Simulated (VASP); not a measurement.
# Band structure of TlBiSe₂, by element

TlBiSe₂ (space group R3̄m, No. 166), a = 4.211 Å and c = 21.713 Å. Calculated in VASP with the LDA functional (a plane-wave cutoff of 350 eV and 6 × 6 × 6 k-points). The size of the dots shows how much of each state lies on each element, as shares of the weight projected on atoms.

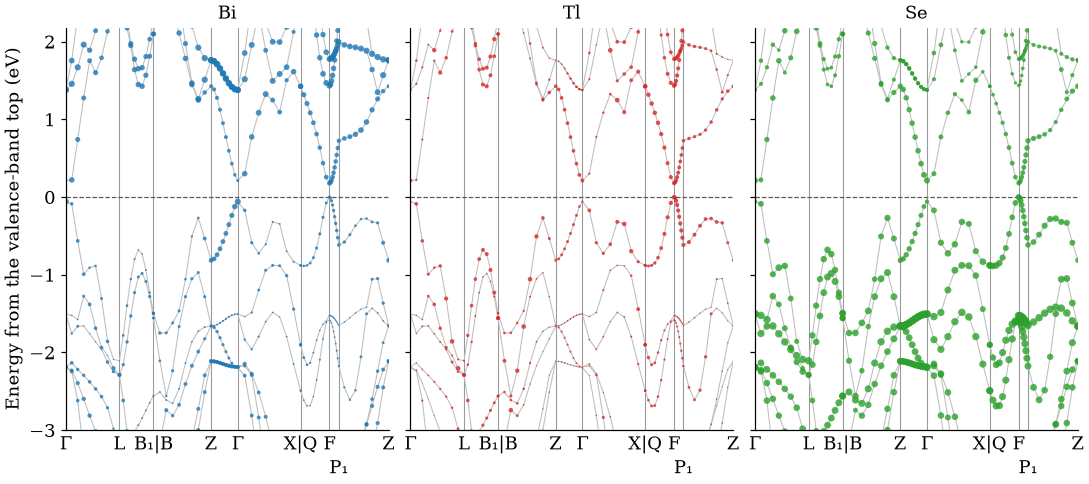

At the valence-band top, at F, 56 % of the weight lies on Se, 29 % on Tl and 15 % on Bi. At the conduction-band bottom, at F, 38 % of the weight lies on Bi, 34 % on Se and 28 % on Tl. Both band edges lie at F on this path. The smallest gap on the path, 0.18 eV, is a vertical one to within 0.01 eV. The run leaves out spin–orbit coupling, which for Bi and Tl splits and shifts bands noticeably.

The run (VASP, SCF and bands, LDA, TlBiSe2, 4 atoms, k-mesh 6×6×6, cutoff 350 eV) took 26 s on 8 MPI ranks of Intel Xeon Platinum 8259CL at 2.50GHz (Skylake/Cascade Lake), shared host.
